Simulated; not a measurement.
# An interface of ZrB2 on BP, part 4 of 4

Aim: for BP, relax bulk ZrB2, strain ZrB2 to the base's plane, then build the interface, and read its line-up and energy.

DFT r2SCAN, scalar-relativistic, plane waves, PAW.

### 12 The interface relaxed

Contents of input.yaml:

```yaml
crystal:
  lattice:
    - [3.207813686, 0.0, 0.0]
    - [-1.603906843, 2.7780481427, 0.0]
    - [0.0, 0.0, 21.9520895029]
  atoms:
    - { symbol: P, position: [1.0, 1.0, 0.0227768751] }
    - { symbol: B, position: [0.3333333333, 0.6666666667, 0.0526051165] }
    - { symbol: P, position: [1.3333333333, 1.6666666667, 0.142089841] }
    - { symbol: B, position: [0.6666666667, 1.3333333333, 0.1719180825] }
    - { symbol: P, position: [1.6666666667, 2.3333333333, 0.2614028069] }
    - { symbol: B, position: [1.0, 2.0, 0.2912310484] }
    - { symbol: P, position: [2.0, 3.0, 0.3807157728] }
    - { symbol: B, position: [1.3333333333, 2.6666666667, 0.4105440143] }
    - { symbol: B, position: [1.3333333333, 2.6666666667, 0.4898075396] }
    - { symbol: B, position: [1.6666666667, 2.3333333333, 0.4898075396] }
    - { symbol: Zr, position: [1.0, 2.0, 0.5701624466] }
    - { symbol: B, position: [1.3333333333, 2.6666666667, 0.6505173536] }
    - { symbol: B, position: [1.6666666667, 2.3333333333, 0.6505173536] }
    - { symbol: Zr, position: [1.0, 2.0, 0.7308722606] }
    - { symbol: B, position: [1.3333333333, 2.6666666667, 0.8112271677] }
    - { symbol: B, position: [1.6666666667, 2.3333333333, 0.8112271677] }
    - { symbol: Zr, position: [1.0, 2.0, 0.8915820747] }
basis:
  ecutwfc: 500
kpoints:
  mp_grid: { grid: [12, 12, 2] }
hamiltonian:
  xc: r2scan
scf:
  occupations: { method: gaussian, width: 0.1 }
output:
  forces: true
  stress: true
  eigenvalues: true
  populations: true
  write_density: true
  write_potential: true
  elf: true
  volumetric_format: npy
relax:
  adjacent_minimum: "off"
  f_tol: 0.02
  max_steps: 70
  cell: { fix: [a, b, gamma, alpha, beta], stress_tol: 0.15 }
```

Launch:

```
> dft run input.yaml --threads 4 --pin off --max-ram 10240MiB --backend cpu --events-out ev --progress --plain --runs-dir out
```

The program printed:

```text
Warning: RAYON_NUM_THREADS=4 ignored (pool sized by the plan → 4); use --threads N
Engine: dft, aarch64-unknown-linux-gnu
Pseudopotentials: kind: paw
Pseudopotential: P, paw, valence charge 5, recommended cutoff 500 eV (meta_gga), P.paw
Pseudopotential: B, paw, valence charge 3, recommended cutoff 500 eV (meta_gga), B.paw
Pseudopotential: Zr, paw, valence charge 12, recommended cutoff 500 eV (meta_gga), Zr.paw
Functional definition: r2SCAN
  parameter k0 = 0.174
  parameter k1 = 0.065
  parameter a1 = 4.9479
  exchange = r2scan_x(k0 = k0, k1 = k1, a1 = a1)
  correlation = r2scan_c
Crystal: 17 atoms, lattice volume = 195.625 Å³
Basis set: ecut = 500 eV, 4983 PW (Γ), exchange–correlation on 96×96×648 points (64 copies of the dense FFT grid, shifted against one another)
Bands: 60, of which v1, the nominal top of the filled ones, is band 43 counted from 1 (42 counted from 0)
Symmetry: 6 space group operations
Space group: P3m1 (ITA 156), of the structure as read, at distance tolerance 5.8e-5 Å
k-points: 38 of 288 (time reversal used)
Non-local potential: P, projectors of the file, l = 0: 2, l = 1: 2, l = 2: 2
Non-local potential: B, projectors of the file, l = 0: 2, l = 1: 2, l = 2: 1
Non-local potential: Zr, projectors of the file, l = 0: 3, l = 1: 2, l = 2: 2, l = 3: 2
PAW form: soft (Blöchl's): semilocal exchange-correlation on the pseudo side does not see the compensation charge
PAW frozen core: P, regenerated for the run's functional (the file was generated under x = pbe(κ = 0.804, μ = 0.2195149727645171), c = pbe(β = 0.06672455060314922))
PAW frozen core: B, regenerated for the run's functional (the file was generated under x = pbe(κ = 0.804, μ = 0.2195149727645171), c = pbe(β = 0.06672455060314922))
PAW frozen core: Zr, regenerated for the run's functional (the file was generated under x = pbe(κ = 0.804, μ = 0.2195149727645171), c = pbe(β = 0.06672455060314922))
PAW one-centre angular grid: P, 302 points (default); XC on 160 Gauss nodes
PAW one-centre angular grid: B, 302 points (default); XC on 160 Gauss nodes
PAW one-centre angular grid: Zr, 590 points (default); XC on 160 Gauss nodes
Initial density: superposition of atomic densities (neutral atoms: chi_scale 0, normalization atom), corrected by the library's trained network
Initial wavefunctions: pseudopotential atomic-orbital guess
Functional: x = r2scan, c = r2scan; τ floored in thin density (d = 2e-4 eV/Å³)
SCF iter   1: F=—  HF=-17196.753358 eV  |F-HF|=—  |Δ(HF+E_count)|=         —  Δρ=9.18e-3  dr2=2.85e0  dr2_τ=1.19e0  ethr=1.77e-3  ⟨swp⟩=6.9  Hψ=10839  notcnv=0  defer=85
preconditioner: auto → Kerker (q_TF=auto, 2.379 Å⁻¹)  [metal: Δε(μ)=0.001 eV  Ē_g=9.550 eV  σ=0.100 eV  W_gap=0.00  n_scr=46 (ndim 8)  ℏωp=20.9 eV  f_vac=0.000  D(μ)=2.64/eV (n_scr^D=10)]
SCF iter   2: F=—  HF=-17197.026714 eV  |F-HF|=—  |Δ(HF+E_count)|=   2.73e-1  Δρ=5.35e-3  dr2=7.46e-1  dr2_τ=4.83e-3  ethr=1.77e-3  ⟨swp⟩=2.0  Hψ=2870  notcnv=0  defer=385
SCF iter   3: F=—  HF=-17197.021261 eV  |F-HF|=—  |Δ(HF+E_count)|=   5.45e-3  Δρ=1.78e-3  dr2=1.90e-1  dr2_τ=1.64e-3  ethr=8.67e-4  ⟨swp⟩=1.0  Hψ=1894  notcnv=0  defer=386
SCF iter   4: F=—  HF=-17197.016787 eV  |F-HF|=—  |Δ(HF+E_count)|=   4.47e-3  Δρ=8.86e-4  dr2=2.71e-2  dr2_τ=1.70e-4  ethr=2.21e-4  ⟨swp⟩=1.0  Hψ=1894  notcnv=0  defer=386
SCF iter   5: F=—  HF=-17197.015554 eV  |F-HF|=—  |Δ(HF+E_count)|=   1.23e-3  Δρ=3.83e-4  dr2=8.11e-3  dr2_τ=2.57e-5  ethr=3.15e-5  ⟨swp⟩=1.8  Hψ=2016  notcnv=0  defer=383
SCF iter   6: F=—  HF=-17197.015246 eV  |F-HF|=—  |Δ(HF+E_count)|=   3.08e-4  Δρ=2.27e-4  dr2=1.49e-3  dr2_τ=1.26e-5  ethr=9.43e-6  ⟨swp⟩=2.0  Hψ=2113  notcnv=0  defer=383
SCF iter   7: F=—  HF=-17197.015244 eV  |F-HF|=—  |Δ(HF+E_count)|=   1.66e-6  Δρ=7.17e-5  dr2=7.61e-5  dr2_τ=9.10e-7  ethr=1.73e-6  ⟨swp⟩=1.0  Hψ=1956  notcnv=0  defer=383
SCF iter   8: F=—  HF=-17197.015443 eV  |F-HF|=—  |Δ(HF+E_count)|=   1.98e-4  Δρ=2.77e-5  dr2=1.17e-5  dr2_τ=5.18e-8  ethr=8.85e-8  ⟨swp⟩=1.7  Hψ=2381  notcnv=0  defer=383
SCF iter   9: F=—  HF=-17197.015443 eV  |F-HF|=—  |Δ(HF+E_count)|=   1.03e-8  Δρ=7.32e-6  dr2=4.94e-7  dr2_τ=1.29e-8  ethr=1.36e-8  ⟨swp⟩=2.0  Hψ=2254  notcnv=0  defer=383
SCF iter  10: F=-17197.015443 eV  HF=-17197.015443 eV  |F-HF|=7.23e-8  |Δ(HF+E_count)|=   1.79e-8  Δρ=2.38e-6  dr2=9.18e-8  dr2_τ=9.75e-10  ethr=1.16e-10  ⟨swp⟩=18.8  Hψ=18732  notcnv=0
SCF 1 converged in 10 iterations: F = -17197.015443 eV  dr2 = 9.18e-8
relax step   1: F+E_penalty+E_count = -17197.01544261 eV  Δ(F+E_penalty+E_count) = +0.000e0 eV  max|allowed force component| = 1.899e0 eV/Å  Δτ_max = 0.0000 Å  P = -3.470 GPa  Ω = 195.625 Å³  fix = [a, b, alpha, beta, gamma]  reactions: a -5.369, b -5.369 GPa  (10 SCF iters, dr2 threshold 1.00e-7 eV, accepted)
[... from here on, the SCF cycles and remarks between the steps are left out ...]
relax step   2: F+E_penalty+E_count = -17197.32821394 eV  Δ(F+E_penalty+E_count) = -3.128e-1 eV  max|allowed force component| = 5.179e-1 eV/Å  Δτ_max = 0.1997 Å  P = -2.709 GPa  Ω = 194.770 Å³  energy of the carried Pulay correction = +2.726e-4 eV  fix = [a, b, alpha, beta, gamma]  reactions: a -4.405, b -4.405 GPa  (9 SCF iters, dr2 threshold 1.70e-6 eV, accepted)
relax step   3: F+E_penalty+E_count = -17197.35305832 eV  Δ(F+E_penalty+E_count) = -2.484e-2 eV  max|allowed force component| = 3.900e-1 eV/Å  Δτ_max = 0.0828 Å  P = -2.564 GPa  Ω = 194.649 Å³  energy of the carried Pulay correction = +3.115e-4 eV  fix = [a, b, alpha, beta, gamma]  reactions: a -4.155, b -4.155 GPa  (9 SCF iters, dr2 threshold 1.70e-6 eV, accepted)
relax step   4: F+E_penalty+E_count = -17197.36472897 eV  Δ(F+E_penalty+E_count) = -1.167e-2 eV  max|allowed force component| = 1.537e-1 eV/Å  Δτ_max = 0.0283 Å  P = -2.822 GPa  Ω = 194.950 Å³  energy of the carried Pulay correction = +2.153e-4 eV  fix = [a, b, alpha, beta, gamma]  reactions: a -4.126, b -4.126 GPa  (9 SCF iters, dr2 threshold 1.70e-6 eV, accepted)
relax step   5: F+E_penalty+E_count = -17197.36600755 eV  Δ(F+E_penalty+E_count) = -1.279e-3 eV  max|allowed force component| = 4.741e-2 eV/Å  Δτ_max = 0.0085 Å  P = -2.703 GPa  Ω = 194.835 Å³  energy of the carried Pulay correction = +2.519e-4 eV  fix = [a, b, alpha, beta, gamma]  reactions: a -4.058, b -4.058 GPa  (8 SCF iters, dr2 threshold 1.48e-6 eV, accepted)
relax step   6: F+E_penalty+E_count = -17197.36624508 eV  Δ(F+E_penalty+E_count) = -2.375e-4 eV  max|allowed force component| = 2.990e-3 eV/Å  Δτ_max = 0.0023 Å  P = -2.720 GPa  Ω = 194.846 Å³  energy of the carried Pulay correction = +2.483e-4 eV  fix = [a, b, alpha, beta, gamma]  reactions: a -4.084, b -4.084 GPa  (7 SCF iters, dr2 threshold 1.40e-7 eV, accepted)
relax step   7: F+E_penalty+E_count = -17197.36599017 eV  Δ(F+E_penalty+E_count) = +2.549e-4 eV  max|allowed force component| = 2.920e-3 eV/Å  Δτ_max = 0.0000 Å  P = -2.721 GPa  Ω = 194.846 Å³  fix = [a, b, alpha, beta, gamma]  reactions: a -4.086, b -4.086 GPa  stress off target by 8.18e-3 GPa on what of the cell is left free  SCF on the basis re-selected at this cell (its energy is not comparable with the rows above)  (5 SCF iters)
basis re-selected at this cell: Δ(F+E_penalty+E_count) = +2.549e-4 eV, ΔP = -0.001 GPa vs the last step (what re-selecting the basis moved, of the pressure what is left beyond the Pulay correction that the steps carried, after the strain that the cell walked since its last selection, with what the two solves' SCF thresholds leave and, on support functions, any second-order correction that the steps lacked; it is no measure of the basis error at this ecutwfc). The dense FFT grid was sized anew with the basis: this SCF ran on 24×24×160 points, the steps before it on 24×24×162, so part of this shift can come from that change (see relax.cell in the input reference). This SCF's stress stands 8.18e-3 GPa from its target on what of the cell is left free (relax.cell.stress_tol is 1.50e-1 GPa) and its largest allowed force component is 2.92e-3 eV/Å (relax.f_tol is 2.00e-2 eV/Å): within both
SCF converged after 5 iterations
Free energy (F): -17197.365990 eV
Harris-Foulkes:  -17197.365990 eV  (|F-HF|=1.08e-9)
Internal energy: -17197.345020 eV  (E = F + TS)
E sigma→0 (E₀):  -17197.355505 eV
Entropy (-TS):   -0.020970 eV (-1.234 meV/atom)
Fermi energy:    11.553341 eV
--- Per-component energies (eV) ---
  E_band       = -164.697706
  E_kinetic    = 1774.510010
  E_local      = -6995.682200  (includes V_loc(G=0)·N_el)
  E_nonlocal   = 477.487993
  E_hartree    = 3063.706738
  E_xc         = -1022.260714
  E_vxc        = -1316.221213  (∫ρ·V_xc dr)
  E_paw        = -12015.320551  (= ΣΔE_a)
  E_vpaw       = -300.631009  (= ΣTr[D̂ρ^β])
  E_aug_tail   = 0.000013  (compensation charges beyond the density's cutoff)
  E_vtau       = 68.424542  (kinetic-family band-sum trace: ∫τ·v_τ [+ j·A + Jᵃ·Aᵃ] dr)
  E_ewald      = -2478.744296
  E_core_change = -1.042014  (= ΣΔE_core)
  E_smearing   = -0.020970  (= −TS)
  E_closure    = -0.000000  (closes the sum)
  Σ components = -17197.365990   (vs F -17197.365990, Δ=0.00e0)
--- Forces (eV/Å), atoms counted from 1 ---
  atom   1  P      0.00000000    -0.00000000     0.00045275
  atom   2  B      0.00000000     0.00000000     0.00105952
  atom   3  P      0.00000000    -0.00000000    -0.00030857
  atom   4  B      0.00000000     0.00000000     0.00085049
  atom   5  P      0.00000000    -0.00000000    -0.00155235
  atom   6  B      0.00000000     0.00000000    -0.00060522
  atom   7  P      0.00000000    -0.00000000     0.00291743
  atom   8  B      0.00000000     0.00000000    -0.00094757
  atom   9  B      0.00000000    -0.00000000    -0.00280986
  atom  10  B      0.00000000     0.00000000     0.00163043
  atom  11  Zr     0.00000000     0.00000000     0.00085406
  atom  12  B      0.00000000    -0.00000000     0.00041793
  atom  13  B      0.00000000     0.00000000     0.00001094
  atom  14  Zr     0.00000000     0.00000000    -0.00190001
  atom  15  B      0.00000000    -0.00000000    -0.00050647
  atom  16  B      0.00000000     0.00000000     0.00077117
  atom  17  Zr     0.00000000    -0.00000000    -0.00037274
  max |Σ_I F_I| component: 3.81e-5 eV/Å
--- Stress (GPa, compression-positive) ---
       -4.085685       0.000000       0.000000
        0.000000      -4.085685      -0.000000
        0.000000      -0.000000       0.008184
  P = ⅓ Tr σ = -2.7211 GPa (-27.211 kbar)
--- Band table (eV; the first three rows and the last of 38) ---
  k-point 0: bands = ["-39.0393", "-38.7111", "-38.4599", "-16.6137", "-16.3614", "-16.0921", "-16.0125", "-16.0125", "-15.6657", "-15.6657", "-15.4334", "-15.4334", "-4.2179", "-3.5331", "-2.6129", "-1.5777", "-1.4149", "-0.5218", "0.4406", "3.2234", "4.5178", "5.4943", "6.3236", "7.7200", "8.7586", "9.0708", "9.0708", "9.6909", "9.6909", "9.9324", "10.1042", "10.1042", "10.4789", "10.4789", "10.8043", "10.8043", "11.0711", "11.2685", "11.2685", "11.6949", "11.6949", "11.7950", "12.3152", "12.3152", "12.9315", "12.9315", "13.1551", "13.3487", "13.3487", "14.5000", "14.5000", "14.7294", "14.7294", "15.6541", "15.6541", "15.7892", "15.9575", "15.9575", "16.0007", "16.2064"]
[... 3 lines left out ...]
--- Relaxed structure (6 steps of the walk, 6 accepted, 1 SCFs on fresh bases) ---
  F+E_penalty+E_count = -17197.36599017 eV   max|allowed force component| = 2.920e-3 eV/Å   (the final SCF, on the basis selected at the relaxed cell)
  cell:  # Å, volume = 194.8464 Å³
    - [3.207813686009585, 1.885967825259697e-98, 2.202791141890302e-82]
    - [-1.6039068430047925, 2.778048142691699, -1.0162452367784851e-81]
    - [1.507440052203416e-81, -7.160031776928062e-81, 21.86469336148337]
  atoms:
    - { symbol: P, position: [1.0, 1.0000000000000002, 0.01678228137417846] }
    - { symbol: B, position: [0.3333333333333333, 0.6666666666666669, 0.04756672507429458] }
    - { symbol: P, position: [1.3333333333333335, 1.666666666666667, 0.13743068400684522] }
    - { symbol: B, position: [0.6666666666666666, 1.3333333333333335, 0.1674727848044468] }
    - { symbol: P, position: [1.6666666666666665, 2.3333333333333335, 0.2573497876109442] }
    - { symbol: B, position: [1.0, 2.0, 0.28735745456495715] }
    - { symbol: P, position: [2.0, 3.0000000000000004, 0.3772449925627159] }
    - { symbol: B, position: [1.3333333333333335, 2.666666666666667, 0.40769511068758174] }
    - { symbol: B, position: [1.3333333333333335, 2.666666666666667, 0.49187136747620075] }
    - { symbol: B, position: [1.6666666666666665, 2.3333333333333335, 0.4997512253794863] }
    - { symbol: Zr, position: [1.0, 2.0, 0.5726225454451859] }
    - { symbol: B, position: [1.3333333333333335, 2.666666666666667, 0.6539067244264892] }
    - { symbol: B, position: [1.6666666666666665, 2.3333333333333335, 0.6537322996346282] }
    - { symbol: Zr, position: [1.0, 2.0, 0.7343687746977796] }
    - { symbol: B, position: [1.3333333333333335, 2.666666666666667, 0.8153703569778563] }
    - { symbol: B, position: [1.6666666666666665, 2.3333333333333335, 0.8150195126142419] }
    - { symbol: Zr, position: [1.0, 2.0, 0.893461833862169] }
--- Löwdin populations: 17 sites ---
  site symbol       q [e]
     0      P      4.6065
     1      B      3.6481
     2      P      4.2427
     3      B      3.6828
     4      P      4.2398
     5      B      3.6768
     6      P      4.2292
     7      B      3.4960
     8      B      3.3032
     9      B      3.1312
    10     Zr     11.1983
    11      B      3.3773
    12      B      3.3670
    13     Zr     11.2288
    14      B      3.3677
    15      B      3.3680
    16     Zr     11.4423
  spilling = 0.004584 (of n_electrons = 86.000000)
```

Run time: 2.9 min. Hardware: 4 threads of Arm Neoverse V2, shared host; peak memory 1.2 GiB.

The steps of the relaxation:

| step | energy from step 1 (eV/cell) | largest force component (eV/Å) | pressure (GPa) | volume (Å³) |
| --- | --- | --- | --- | --- |
| 1 | 0.0000 | 1.8990 | -3.47 | 195.63 |
| 2 | -0.3128 | 0.5179 | -2.71 | 194.77 |
| 3 | -0.3376 | 0.3900 | -2.56 | 194.65 |
| 4 | -0.3493 | 0.1537 | -2.82 | 194.95 |
| 5 | -0.3506 | 0.0474 | -2.70 | 194.84 |
| 6 | -0.3508 | 0.0030 | -2.72 | 194.85 |
| 7 | -0.3505 | 0.0029 | -2.72 | 194.85 |

Step 1 is the start. Step 7 repeats the geometry before it on a plane-wave basis chosen anew for that cell, so its energy need not be comparable with the rows above.

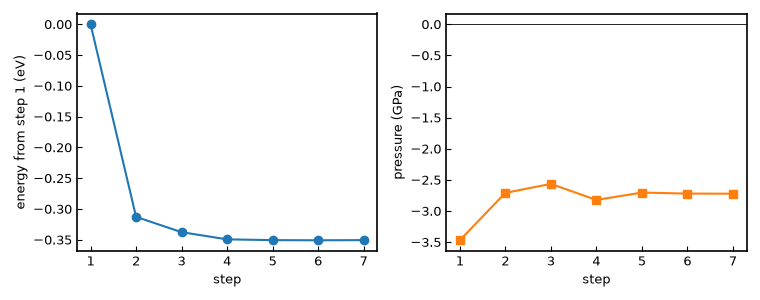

Energy and pressure along the relaxation.

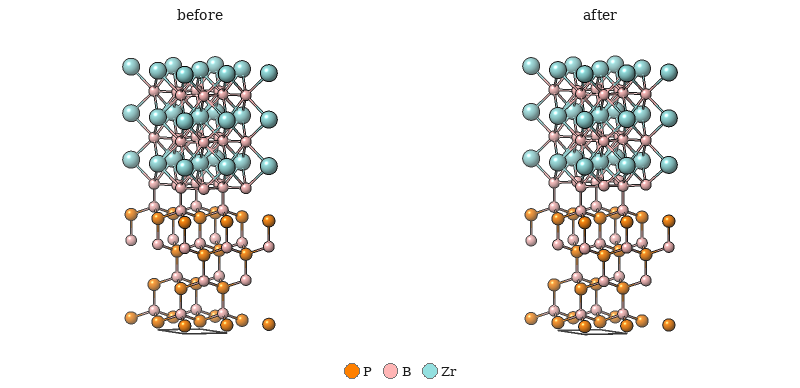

Before and after, at one scale.

|  | before | after | change |
| --- | --- | --- | --- |
| a (Å) | 3.208 | 3.208 | 0.0 % |
| b (Å) | 3.208 | 3.208 | 0.0 % |
| c (Å) | 21.952 | 21.865 | -0.4 % |
| volume (Å³/atom) | 11.51 | 11.46 | -0.4 % |
| shortest distance (Å) | 1.740 | 1.840 | +5.8 % |
| space group (0.01 Å) | P3m1 | P3m1 | same |

Forces and stress were held to the start's 6 operations: a distortion of lower symmetry was not tested.

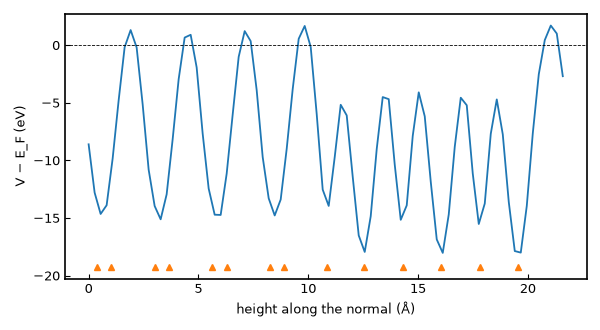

Plane-averaged electrostatic potential energy of an electron across the stack, counted from the Fermi level; triangles mark the atomic planes.

Per atom:

| atom | Löwdin electrons |
| --- | --- |
| P1 | 4.61 |
| B2 | 3.65 |
| P3 | 4.24 |
| B4 | 3.68 |
| P5 | 4.24 |
| B6 | 3.68 |
| P7 | 4.23 |
| B8 | 3.50 |
| B9 | 3.30 |
| B10 | 3.13 |
| Zr11 | 11.20 |
| B12 | 3.38 |
| B13 | 3.37 |
| Zr14 | 11.23 |
| B15 | 3.37 |
| B16 | 3.37 |
| Zr17 | 11.44 |

The Löwdin counts miss 0.39 of the 86 electrons, which the atomic orbitals do not span, so they are no charges.

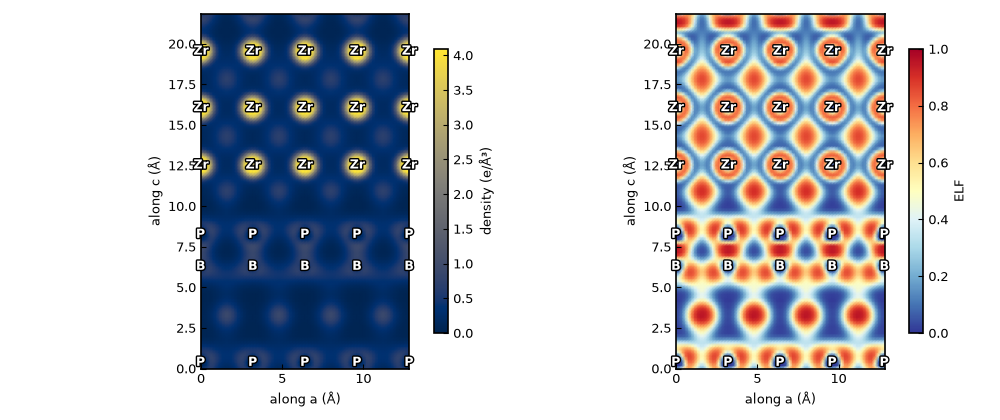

Density (left) and ELF (right) in a lattice plane of the grid's cell (edges 3.21 and 21.86 Å, at 0.000 of the third edge), which holds P and B and Zr. Only atoms in the plane are labelled. Both are smooth fields of the valence electrons: close to the nuclei they are not physical.

Outside the cores ELF peaks at 0.96 on the B–P line, 1.0 Å from B; 0.95 on the P–Zr line, 1.0 Å from P.

The plane's vectors are held, so a pressure remains.

### 13 What the interface gives

| quantity | value |
| --- | --- |
| distance across the interface (one of the two) | 1.84 Å |
| slope of the mean potential in base and film | -0.005, -0.053 eV/Å |
| excess energy, both interfaces | 6.01 J/m² |

### 14 Results

What follows sums up all 4 parts.

| quantity | value |
| --- | --- |
| strain of the film in the plane (xx, yy) | +1.3 %, +1.3 % |
| strain energy of the film | 5 meV/atom |
| excess energy, both interfaces (shift (0, 0)) | 6.01 J/m² |

The mean potential slopes too steeply across these thin layers for an offset or barrier to be read. Against the base's bulk and the strained film's bulk the cell costs 6.01 J/m² for its two interfaces. Measured lattice constant a of ZrB2: 3.167 Å (ceramic; “Chemical Bonding in Epitaxial ZrB2 Studied by X-ray Spectroscopy”, 2018, arxiv:1801.08663). This calculation gives 3.167 Å (0.0 %). That is the cell relaxed with r2SCAN. A measured lattice constant c of ZrB2 is 3.531 Å (ceramic; “Chemical Bonding in Epitaxial ZrB2 Studied by X-ray Spectroscopy”, 2018, arxiv:1801.08663); the calculated 3.551 Å misses it by +0.6 %. The calculation is for a static lattice.
